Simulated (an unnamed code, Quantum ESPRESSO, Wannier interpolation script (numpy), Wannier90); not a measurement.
# MnGa in the unnamed code and in Quantum ESPRESSO with Wannier90, part 2 of 2

The same cell of MnGa goes through two programs. Which numbers are robust?

unnamed code, and Quantum ESPRESSO with Wannier90; PBE, plane waves, spinors with spin–orbit coupling; Wannier interpolation.

So far. Step 4 (Sums over the zone): On the meshes from coarse to fine the spin Hall component z:xy at 100 K reads -16, -21 and -34 (hbar/e) S/cm. The last step changes it by about 38 %, so the sum is not converged. Step 5 (Self-consistent run, Quantum ESPRESSO): The run ends ferromagnetic, in the typed pattern.

### Step 8. Wannier90

Level of this step: PBE plane-wave DFT on spinors with spin-orbit coupling, PseudoDojo norm-conserving fully relativistic potentials; Wannier functions (Wannier90).

The subspace is chosen for smoothness across the zone with the frozen states kept; with no localisation steps the functions are the projections of the trial orbitals on that subspace.

Input file w.win:

```
num_wann = 26
num_bands = 54
exclude_bands = 1-18
dis_win_max = 45.59
dis_froz_max = 18.91
dis_num_iter = 100
dis_conv_tol = 1e-7
dis_mix_ratio = 0.8
num_iter = 0
conv_tol = 1e-6
conv_window = 4
num_print_cycles = 50
guiding_centres = true
spinors = true
spn_formatted = true
write_u_matrices = true
begin projections
f=0.000000,0.000000,0.000000:s;p;d
f=0.333333,0.666667,0.500000:s;p
end projections
begin unit_cell_cart
ang
 2.74740430 0.00000000 0.00000000
 -1.37370215 2.37932191 0.00000000
 0.00000000 0.00000000 4.11883800
end unit_cell_cart
begin atoms_frac
Mn 0.00000000 0.00000000 0.00000000
Ga 0.33333333 0.66666667 0.50000000
end atoms_frac
mp_grid = 6 6 4
begin kpoints
 0.0000000000 0.0000000000 0.0000000000
 0.0000000000 0.0000000000 0.2500000000
 0.0000000000 0.0000000000 0.5000000000
 ... (the rest of the uniform mesh)
end kpoints
```

Launch:

```sh
$ OMP_NUM_THREADS=1 mpirun -n 2 wannier90.x w > wannier90.out
```

Output:

```text
[excerpt: banners, tables of k-points and intermediate centres left out]
                                    SYSTEM
                                    ------
                              Lattice Vectors (Ang)
                    a_1     2.747404   0.000000   0.000000
                    a_2    -1.373702   2.379322   0.000000
                    a_3     0.000000   0.000000   4.118838
                   Unit Cell Volume:      26.92468  (Ang^3)
                        Reciprocal-Space Vectors (Ang^-1)
                    b_1     2.286953   1.320373  -0.000000
[...]
 All done: wannier90 exiting
```

Wannier90's subspace iteration was stopped at its cap, which is common practice; the check of the interpolation is the first test of the model.

Read from the output:

```
gauge-invariant spread : 22.98 Å²
diagonal spread        : 0.4601 Å²
off-diagonal spread    : 17.22 Å²
total spread           : 40.66 Å²
```

Interpolated by postw90 (geninterp) along a path through the zone, the model misses the run's bands near the Fermi energy by 12 meV r.m.s. (103 meV at most).

### Step 9. Sums over the zone

The same sums are made on Wannier90's model.

A script takes Wannier90's subspace and gauge as they are, with no iterations of its own, and reads the exact spin matrices. Pairs of states closer than 0.02 eV are damped in the spin and orbital sums (the key broadening serves the optics alone). Meshes are rounded to multiples of the Wannier mesh, and the results are averaged over the point group, which imposes its zeros and equalities. Vectors are given as (σ_yz, σ_zx, σ_xy). The axis is that of the majority spin, which the programs print as a positive magnetization (up less down electrons); the magnetic moment of electrons points against their spin, so papers that count along it give the other sign.

Input file berry.in:

```
seed = w
model = wannier90
reduce_mesh = true
fermi_energy = 15.91147
temperature = 100
threads = 2
electrons = 10
moments = 0.000 0.000 2.204  -0.000 0.000 -0.088
meshes = 24 24 16  54 54 36  84 84 56
outer_window = 4.42 45.59
frozen_window = 4.42 18.91
broadening = 0.2
plane = -0.0 -0.5 -0.5  0 1 0  0 0 1
plane_points = 61
node_window = 0.2
node_mesh = 14
```

Launch:

```sh
$ python berry.py berry.in
```

Output:

```text
Wannier interpolation of Berry-phase quantities

 bands 54, functions 26, k-points 144 (6 6 4), neighbours 8
 states in the outer window: 34 to 53; frozen: 13 to 16
 subspace: Omega_I = 22.9833 A^2 [...]; least singular value of the projections 1.54e-01; [...]; share on the trial orbitals 0.9722
 total spread 40.6644 A^2
   n      centre (A)                     spread (A^2)
   1    0.0000    0.0000    0.0000     2.2281
   2    0.0000    0.0000    0.0000     2.3483
   3    0.0000    0.0000    0.0000     2.4692
   4    0.0000    0.0000    0.0000     2.5831
   5    0.0000   -0.1211    0.0000     2.5834
   6    0.0000   -0.1860    0.0000     2.8440
[...]
sums are averaged over 12 operations of the point group (6 with time reversal)
 Fermi level of the model for 10 electrons at 100 K: 15.9314 eV (+20 meV from the typed one)
 model ready after 8 s

 anomalous Hall conductivity at the Fermi level (S/cm)
   mesh            T = 0: yz          zx          xy    |  T: yz          zx          xy       seconds   points summed
   24   24   16          0.0         0.0      -318.8  |         0.0         0.0      -347.1       6.7      9216
   54   54   36          0.0         0.0      -267.9  |         0.0         0.0      -286.3       9.5     13680
   84   84   56          0.0         0.0      -294.5  |         0.0         0.0      -283.7      30.6     46080
 mesh 24 24 16: spin Hall z:xy x:yz y:zx     -26.1       0.6      80.2; orbital    2126.2    1455.0    1975.7; Nernst   0.000   0.000  -0.078
 mesh 54 54 36: spin Hall z:xy x:yz y:zx     -36.5      -2.5      23.9; orbital    2211.4    1427.1    1992.2; Nernst   0.000   0.000   0.164
 mesh 84 84 56: spin Hall z:xy x:yz y:zx     -35.0     -22.8      29.6; orbital    2152.8    1437.5    1974.7; Nernst   0.000   0.000   0.669
 largest part removed by the averaging on the shifted mesh 24 24 16 (noise of model and mesh): ahc 19, shc 54, ohc 48

 at the Fermi level, T = 100 K: states below 9.998, density of states 2.056 /eV a cell
 anomalous Nernst conductivity yz zx xy (A/(m K)):     0.000     0.000     0.669
 plasma energies xx yy zz (eV):    4.472    4.472    5.487
 spin moment of the model (muB):    0.000    0.000    2.113
 orbital moment about the atoms (muB):   0.0000   0.0000   0.0269
 spin Hall conductivity ((hbar/e) S/cm); rows current, columns field
   x         0.0        0.0        0.0
             0.0        0.0      -22.8
             0.0      -29.6        0.0
   y         0.0        0.0       22.8
             0.0        0.0        0.0
            29.6        0.0        0.0
   z         0.0      -35.0        0.0
            35.0        0.0        0.0
             0.0        0.0        0.0
 orbital (atom-centred) Hall conductivity ((hbar/e) S/cm); rows current, columns field
   x         0.0        0.0        0.0
             0.0        0.0     1437.5
             0.0    -1974.7        0.0
   y         0.0        0.0    -1437.5
             0.0        0.0        0.0
          1974.7        0.0        0.0
   z         0.0     2152.8        0.0
         -2152.8        0.0        0.0
             0.0        0.0        0.0
[...]
curvature map on 61 x 61 points: largest |Omega| x y z (A^2)       13.7       68.2       92.8

 touching points of neighbouring bands within 0.2 eV: 17 found (7 s; the search isn't exhaustive)
    k (fractional)              lower band  E-EF (eV)  Chern number
  -0.2814  -0.2793   0.1380       10       0.143 line or unresolved
  -0.2814  -0.4393   0.1380       10       0.143 line or unresolved
  -0.4428  -0.2786   0.1428       10       0.145 line or unresolved
  -0.2814  -0.2793  -0.1380       10       0.143 line or unresolved
   0.2442  -0.4885  -0.2811       10      -0.004 line or unresolved
  -0.4884   0.2442  -0.2816       10      -0.006 line or unresolved
   0.2442   0.2443  -0.2811       10      -0.004 line or unresolved
  -0.2814  -0.4393  -0.1380       10       0.143 line or unresolved
   0.2442  -0.4885   0.2811       10      -0.004 line or unresolved
  -0.4428  -0.2786  -0.1428       10       0.145 line or unresolved
   0.1993   0.1993   0.4811       10       0.157       -1
  -0.4884   0.2442   0.2816       10      -0.006 line or unresolved
   0.0031   0.3613  -0.2804       10      -0.142 line or unresolved
   0.3613   0.0031  -0.2804       10      -0.142 line or unresolved
   0.2442   0.2443   0.2811       10      -0.004 line or unresolved
  -0.3644   0.3613  -0.2804       10      -0.142 line or unresolved
   0.3613  -0.3644  -0.2804       10      -0.142 line or unresolved

 done after 65 s
```

It took 66 s on 2 threads; peak memory 0.38 GiB; 2 min of CPU time.

The model follows the run's bands within 1.5 eV of the Fermi energy to 12 meV r.m.s. and 103 meV at worst, inside the 50 and 400 meV that were set as limits.

On the meshes from coarse to fine the Hall conductivity along the spin axis at 100 K reads -347, -286 and -284 S/cm. The last step changes it by under 1 %.

On the meshes from coarse to fine the spin Hall component z:xy at 100 K reads -26, -36 and -35 (hbar/e) S/cm. The last step changes it by about 4 %.

### Step 10. The two chains compared

Potentials: norm-conserving in the unnamed code, norm-conserving in Quantum ESPRESSO (the same PseudoDojo files). Cutoffs 1040 and 1115.7 eV, self-consistent meshes 9×9×5 and 9×9×5, smearing 0.05 and 0.05 eV.

| quantity | unnamed code | Quantum ESPRESSO |
| --- | --- | --- |
| Hall conductivity along the spin axis (S/cm) | -297 | -284 |
| spin Hall conductivity ((hbar/e) S/cm) | -34 | -35 |
| miss along the path near the Fermi energy, r.m.s. (eV) | 0.01288 | 0.012 |

The runs together. Anomalous Hall conductivity against shift of the Fermi energy, zero at the neutral filling:

| shift of the Fermi energy (eV) | unnamed code (S/cm) | Quantum ESPRESSO (S/cm) |
| --- | --- | --- |
| -1.4 | 561 | 504 |
| -1.2 | 67.7 | 6.20 |
| -1.0 | -130 | -79.7 |
| -0.8 | -493 | -474 |
| -0.6 | -85.3 | -102 |
| -0.4 | -65.8 | -106 |
| -0.2 | -215 | -202 |
| 0.0 | -297 | -284 |
| 0.2 | -299 | -295 |
| 0.4 | -877 | -962 |
| 0.6 | -683 | -622 |
| 0.8 | -184 | -203 |
| 1.0 | -182 | -166 |
| 1.2 | -246 | -269 |
| 1.4 | -239 | -272 |

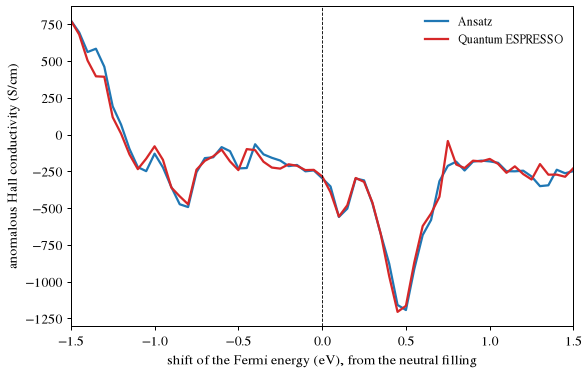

Anomalous Hall conductivity against shift of the Fermi energy.

### Step 11. By hand

The volume an atom is 13.46 Å³, and its cube root, d = 2.38 Å, serves as a length scale. One conductance quantum over that length gives (e²/h)/d = 3.874×10⁻⁵ S / 2.38×10⁻⁸ cm = 1628 S/cm. The computed -284 S/cm is -0.17 of that. For a sample with a resistivity of 50 μΩ cm (σ = 2×10⁴ S/cm, a value assumed for the example) the Hall angle would be -284/20000 = -1.4 %.

### Step 12. Outcome

```yaml
hall_conductivity_along_the_spin_axis_dft: -297 S/cm
hall_conductivity_along_the_spin_axis_quantum_espresso: -284 S/cm
spin_hall_conductivity_dft: -34 (hbar/e) S/cm
spin_hall_conductivity_quantum_espresso: -35 (hbar/e) S/cm
```

What this shows: The Hall conductivities, -297 and -284, differ by 4.4 % of the larger. At the Fermi energy the spin Hall values are small in both programs, -34 and -35. In doubt for the unnamed code: the spin Hall value (not converged in the mesh; on the coarsest mesh the averaging over the point group removed a part that isn't small against it). A shift of the Fermi energy by ±0.1 eV moves the largest component of the unnamed-code model between -560 and -244 S/cm, so doping, disorder or another functional can change it much. Leaving out the off-diagonal position elements (the tight-binding limit) moves the Hall vector by 3.0 %. In doubt for Quantum ESPRESSO: the spin Hall value (on the coarsest mesh the averaging over the point group removed a part that isn't small against it). Over the scan the two curves (xy) lie furthest apart at a shift of -1.35 eV (584 against 396), which is 16 % of the larger curve's peak; it is a single point of the scan and may be an artefact of the mesh. Both models are summed by one script on like meshes, so this tests the states and the Wannier functions, not the sum. The spin operators differ too: projected for the unnamed code, exact for Quantum ESPRESSO. postw90, at 0 K, on coarse meshes and at the typed Fermi energy, gives a Hall vector of (0, 0, -212) S/cm on 18×18×12 and a spin Hall component z:xy of -38.2 on 18×18×12; sums at 0 K on such meshes scatter, so these are rough checks. The self-consistent runs give net moments of 2.10 and 2.09 μB a cell. In the results only the spin Hall component with the spin along the moments is given; where spin–orbit splittings are small, it also hangs on the damping of close pairs (0.02 eV here). Only the intrinsic part is computed; wherever there are carriers, scattering adds side-jump and skew parts of either sign. The typed magnetic state was kept; it was not shown to be the lowest, and a real sample may order otherwise. The cell comes from a database of computed structures and need not be a phase that has been made.

[Logs and program files are shortened in this print: banners, set-up blocks, solver, clock and traceback lines can be left out without a mark of their own.]

[Logs are printed without paths, hosts, clocks, repeated set-up lines and the standing remarks that a program may print on its own settings, such as how far it seeks lower states.]

[Hosts, paths, dates, database ids (printed as entryN), source tags and the programs' standing remarks are cut or masked in the printed files.]

[Where a cell is said to come from a database of computed structures, the database is the Materials Project.]

[Lattice constants of own cells that a recipe calls measured were typed without a cited source.]

[This study's Quantum ESPRESSO runs used version 7.5.]
